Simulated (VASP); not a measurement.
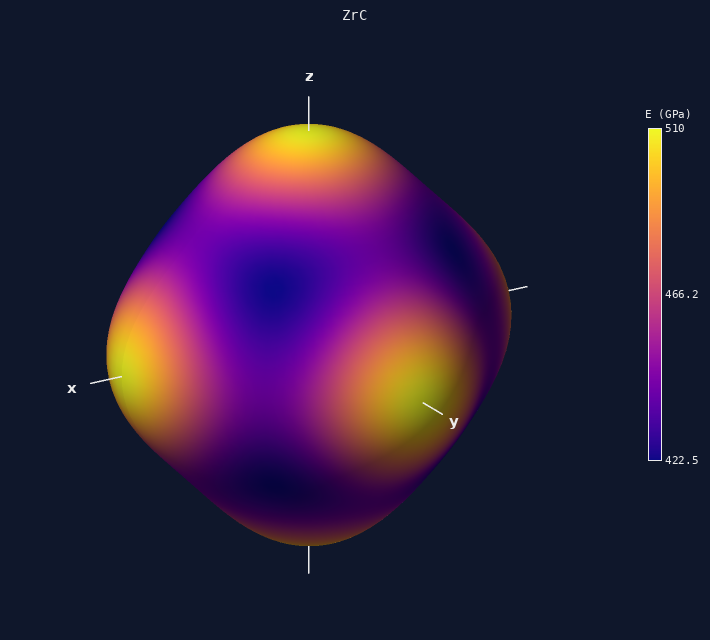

Plotted: Young's modulus as a surface whose radius and colour give its value in each direction for ZrC, space group Fm-3m (No. 225).

Starting cell:
```
CELL_PARAMETERS angstrom
0.00000 2.31289 2.31289
2.31289 0.00000 2.31289
2.31289 2.31289 0.00000
ATOMIC_POSITIONS crystal
Zr 0.50000 0.50000 0.50000
C 0.00000 0.00000 0.00000
```

Calculation (VASP 6.6.1): plane-wave DFT, no spin polarisation; elastic constants in Voigt order on the axes of the given cell. Level: LDA.

k mesh 8×8×8; occupations Gaussian; smearing width 0.1 eV; potentials VASP PAW LDA potentials, recommended; wave cutoff 350 eV.

Question: How anisotropic is Young's modulus?

Answer: Over all directions E runs from 422 to 510 GPa, a ratio of 1.21.

Question: What is E along the Cartesian axes and along their diagonal?

Answer: E is 510 GPa along x, y and z alike, and 422 GPa along the body diagonal x + y + z.

The computed values:

Stiffness matrix C (GPa), Voigt order:
|  | xx | yy | zz | yz | xz | xy |
| --- | --- | --- | --- | --- | --- | --- |
| xx | 556.1 | 125.3 | 125.3 | 0.0 | 0.0 | 0.0 |
| yy | 125.3 | 556.1 | 125.3 | 0.0 | 0.0 | 0.0 |
| zz | 125.3 | 125.3 | 556.1 | 0.0 | 0.0 | 0.0 |
| yz | 0.0 | 0.0 | 0.0 | 170.6 | 0.0 | 0.0 |
| xz | 0.0 | 0.0 | 0.0 | 0.0 | 170.6 | 0.0 |
| xy | 0.0 | 0.0 | 0.0 | 0.0 | 0.0 | 170.6 |

Timing: the LDA single point behind this (2 atoms in its input) took 2.3 min (wall time) on one MPI rank of Intel Xeon 6975P-C (Granite Rapids). Launch command: `mpirun -np 1 vasp_std > vasp.out`. The host was shared, so the time is rough.
